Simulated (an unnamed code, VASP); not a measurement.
# Cross-check of Na2SO4 between VASP and the unnamed code, part 2 of 2

Aim: how closely do two programs agree when they are given the same cell, functional and k mesh?

VASP 6.6.1 and the unnamed code.

So far. Step 2 (unnamed code: single point, LDA): The run ends at a pressure of -8.40 GPa, with forces up to 2.0 eV/Å.

The database entry behind the starting cell is an old determination (1940), so it need not match the best structure at ambient conditions.

### Step 3. VASP: single point, LDA (continued)

Level of this step: LDA; plane waves and PAW (S, Na_pv, O) (VASP).

Numbers of over 12 decimals in the logs are rounded to 6 here.

Parts of OUTCAR (step 3):

```text
ion  position               nearest neighbor table
   1  0.847  0.153  0.750-   8 1.51   9 1.51  12 1.52  13 1.52
   2  0.153  0.847  0.250-   7 1.51  10 1.51  11 1.52  14 1.52
   3  0.500  0.500  0.500-   7 2.29   9 2.29
   4  0.500  0.500  0.000-   8 2.29  10 2.29
   5  0.185  0.815  0.750-   7 2.32  10 2.32
   6  0.815  0.185  0.250-   8 2.32   9 2.32
   7  0.250  0.750  0.428-   2 1.51   3 2.29   5 2.32
   8  0.750  0.250  0.928-   1 1.51   4 2.29   6 2.32
   9  0.750  0.250  0.572-   1 1.51   3 2.29   6 2.32
  10  0.250  0.750  0.072-   2 1.51   4 2.29   5 2.32
  11  0.273  0.167  0.250-   2 1.52
  12  0.727  0.833  0.750-   1 1.52
  13  0.167  0.273  0.750-   1 1.52
  14  0.833  0.727  0.250-   2 1.52

  LATTYP: Found a base centered orthorhombic cell.
 ALAT       =     5.5900000000
 B/A-ratio  =     1.5974955277
 C/A-ratio  =     1.2486583184

 Subroutine GETGRP returns: Found  8 space group operations
 (whereof  4 operations were pure point group operations)

The static configuration has the point symmetry C_2h.
 The point group associated with its full space group is D_2h.

 Found     14 irreducible k-points:

   k-points           NKPTS =     14   k-points in BZ     NKDIM =     14   number of bands    NBANDS=     58

   dimension x,y,z NGX =    40 NGY =   40 NGZ =   54
   dimension x,y,z NGXF=    80 NGYF=   80 NGZF=  108

   ENCUT  =  520.0 eV  38.22 Ry    6.18 a.u.   9.79  9.79 12.98*2*pi/ulx,y,z

   NELECT =      88.0000    total number of electrons

 k-points in reciprocal lattice and weights: Automatic mesh
   0.00000000  0.00000000  0.00000000       0.021
   0.25000000  0.00000000  0.00000000       0.083
   0.50000000  0.00000000  0.00000000       0.042
   0.25000000  0.25000000  0.00000000       0.042
   0.50000000  0.25000000  0.00000000       0.083
  -0.25000000  0.25000000  0.00000000       0.042
   0.50000000  0.50000000  0.00000000       0.021
   0.00000000  0.00000000  0.33333333       0.042
   0.25000000  0.00000000  0.33333333       0.167
[...]
-0.25000000  0.25000000  0.33333333       0.083
   0.50000000  0.50000000  0.33333333       0.042

 average (electrostatic) potential at core
       1 -93.6757       2 -93.6757       3 -45.0027       4 -45.0027       5 -45.6048
       6 -45.6048       7 -72.9467       8 -72.9467       9 -72.9467      10 -72.9467
      11 -73.0987      12 -73.0987      13 -73.0987      14 -73.0987

 E-fermi :   0.6058

 k-point     1 :       0.0000    0.0000    0.0000
  band No.  band energies     occupation
    ...
     40      -0.0506      2.00000
     41      -0.0189      2.00000
     42       0.1991      2.00000
     43       0.2702      2.00000
     44       0.3071      2.00000
     45       5.2369      0.00000
     46       7.8656      0.00000
     47       8.0264      0.00000
     48       8.3346      0.00000
     49       8.9978      0.00000
    ...

 k-point     2 :       0.2500    0.0000    0.0000
  band No.  band energies     occupation
    ...
     40      -0.0310      2.00000
     41       0.0045      2.00000
     42       0.0702      2.00000
     43       0.0884      2.00000
     44       0.2870      2.00000
     45       5.9330      0.00000
     46       7.9580      0.00000
     47       8.2495      0.00000
     48       8.5019      0.00000
     49       8.8501      0.00000
    ...

 k-point     3 :       0.5000    0.0000    0.0000
  band No.  band energies     occupation
    ...
     40      -0.2102      2.00000
     41      -0.0582      2.00000
     42       0.1045      2.00000
     43       0.1879      2.00000
     44       0.1913      2.00000
     45       6.9207      0.00000
     46       7.7173      0.00000
     47       8.1410      0.00000
     48       8.6762      0.00000
     49       8.9789      0.00000
    ...

  Total       -6.7379587     -8.5071949    -11.0400812      0.0000000     -0.0000000      0.0000000
  in kB      -61.9655392    -78.2362944   -101.5299459      0.0000000     -0.0000000      0.0000000
  external PRESSURE =     -80.5772599 kB  Pullay stress =       0.0000000 kB

  energy-cutoff  :      520.00
  volume of cell :      174.22
      direct lattice vectors                 reciprocal lattice vectors
     2.795000000 -4.465000000  0.000000000     0.178890877 -0.111982083  0.000000000
     2.795000000  4.465000000  0.000000000     0.178890877  0.111982083  0.000000000
     0.000000000  0.000000000  6.980000000     0.000000000  0.000000000  0.143266476

 POSITION                                       TOTAL-FORCE (eV/Angst)
 -----------------------------------------------------------------------------------
      2.79500     -3.09871      5.23500         0.000000      0.407622      0.000000
      2.79500      3.09871      1.74500         0.000000     -0.407622      0.000000
      2.79500      0.00000      3.49000        -0.000000      0.000000      0.000000
      2.79500      0.00000      0.00000         0.000000      0.000000      0.000000
      2.79500      2.81295      5.23500         0.000000     -0.007784      0.000000
      2.79500     -2.81295      1.74500         0.000000      0.007784      0.000000
      2.79500      2.23250      2.98744         0.000000      1.004169     -1.636118
      2.79500     -2.23250      6.47744         0.000000     -1.004169     -1.636118
      2.79500     -2.23250      3.99256         0.000000     -1.004169      1.636118
      2.79500      2.23250      0.50256         0.000000      1.004169      1.636118
      1.22980     -0.47329      1.74500        -0.988548     -0.739995      0.000000
      4.36020      0.47329      5.23500         0.988548      0.739995     -0.000000
      1.22980      0.47329      5.23500        -0.988548      0.739995      0.000000
      4.36020     -0.47329      1.74500         0.988548     -0.739995     -0.000000
 -----------------------------------------------------------------------------------
    total drift:                                0.000000     -0.000000     -0.000000

  FREE ENERGIE OF THE ION-ELECTRON SYSTEM (eV)
  ---------------------------------------------------
  free  energy   TOTEN  =       -86.8184552724 eV

  energy  without entropy=      -86.8184552724  energy(sigma->0) =      -86.81845527

 total charge
# of ion       s       p       d       tot
------------------------------------------
    1        1.216   2.199   0.000   3.416
    2        1.216   2.199   0.000   3.416
    3        0.049   5.993   0.000   6.042
    4        0.049   5.993   0.000   6.042
    5        0.042   5.983   0.000   6.025
    6        0.042   5.983   0.000   6.025
    7        1.566   3.522   0.000   5.088
    8        1.566   3.522   0.000   5.088
    9        1.566   3.522   0.000   5.088
   10        1.566   3.522   0.000   5.088
   11        1.563   3.527   0.000   5.090
   12        1.563   3.527   0.000   5.090
   13        1.563   3.527   0.000   5.090
   14        1.563   3.527   0.000   5.090
--------------------------------------------------
tot         15.131  56.545   0.000  71.676

[... 3 further parts left out ...]
```

The run ends at a pressure of -8.06 GPa, with forces up to 1.9 eV/Å.

### Step 4. Comparison

Known differences besides the PAW data sets themselves: the two LDA forms differ slightly; the data sets hold 96 valence electrons in the unnamed code (default PAW (the set named soft_2) files) and 88 in VASP; the cutoff is 420 eV in the unnamed code and 520 eV in VASP; the unnamed code makes its cores anew for this functional, VASP keeps those of its PBE data sets. Total energies have different zeros and are not compared.

The two programs side by side:

```
              quantity  unnamed  VASP  difference
        pressure (GPa)   -8.40  -8.06       -0.35
gap on the k mesh (eV)   4.748  4.725      +0.023
```

Forces on 10 of the 14 atoms, picked by the larger force of the two programs (eV/Å; atoms numbered as in POSCAR):

```
atom        unnamed x, y, z           VASP x, y, z
  S1    0.000, 0.402, 0.000    0.000, 0.408, 0.000
  S2   0.000, -0.402, 0.000   0.000, -0.408, 0.000
  O7   0.000, 1.065, -1.727   0.000, 1.004, -1.636
  O8  0.000, -1.065, -1.727  0.000, -1.004, -1.636
  O9   0.000, -1.065, 1.727   0.000, -1.004, 1.636
 O10    0.000, 1.065, 1.727    0.000, 1.004, 1.636
 O11  -1.075, -0.805, 0.000  -0.989, -0.740, 0.000
 O12    1.075, 0.805, 0.000    0.989, 0.740, 0.000
 O13   -1.075, 0.805, 0.000   -0.989, 0.740, 0.000
 O14   1.075, -0.805, 0.000   0.989, -0.740, 0.000
```

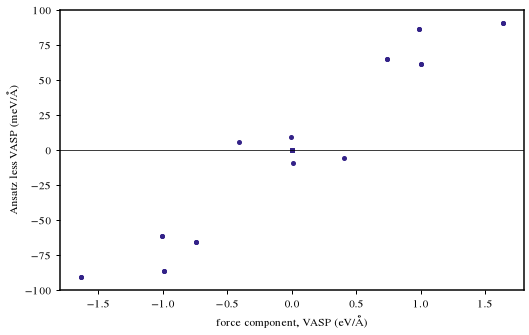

Difference of the force components against their size.

The forces differ by 48 meV/Å r.m.s., which is 6.7 % of the r.m.s. force of 0.71 eV/Å (both taken over all components). The unnamed code's pressure holds a Pulay correction of 0.77 GPa; VASP's holds none.

### Step 5. What moves the difference

The difference is large enough to ask for its cause, so further runs change the set-up of one program at a time, as the table lists.

```
                                                           run  r.m.s. force difference (% of the r.m.s. force)
                                                      as above                                              6.7
cores kept as stored, as VASP does, whose cores stay as stored                                              4.9
                      unnamed's larger PAW set (cutoff 900 eV)                                              5.7
                   norm-conserving potentials (cutoff 1197 eV)                                               17
```

Wall times of the further runs, in the table's order: the unnamed code 2.6 s, the unnamed code 9.7 s and the unnamed code 13 s, on 4 threads of Arm Neoverse V1, shared host.

### Step 6. Outcome

| Property | Result |
| --- | --- |
| r.m.s. force difference (single point, LDA) | 6.7 % of the r.m.s. force |

The r.m.s. force difference is 6.7 % of the r.m.s. force (single point, LDA), beyond the 3 % picked in this series as the mark of a large difference. For single point, LDA: no further run halves the r.m.s. force difference (one raises it to 17 % of the r.m.s. force); only the unnamed code's side was varied. How closely two codes agree says nothing of how well the functional describes the real material.

[Lines on the potential files, build, host, timing and source positions are cut from VASP's logs without a mark.]

[Logs are printed without paths, hosts, clocks, repeated set-up lines and the standing remarks that a program may print on its own settings, such as how far it seeks lower states.]

[Hosts, paths, dates, database ids (printed as entryN), source tags and the programs' standing remarks are cut or masked in the printed files.]
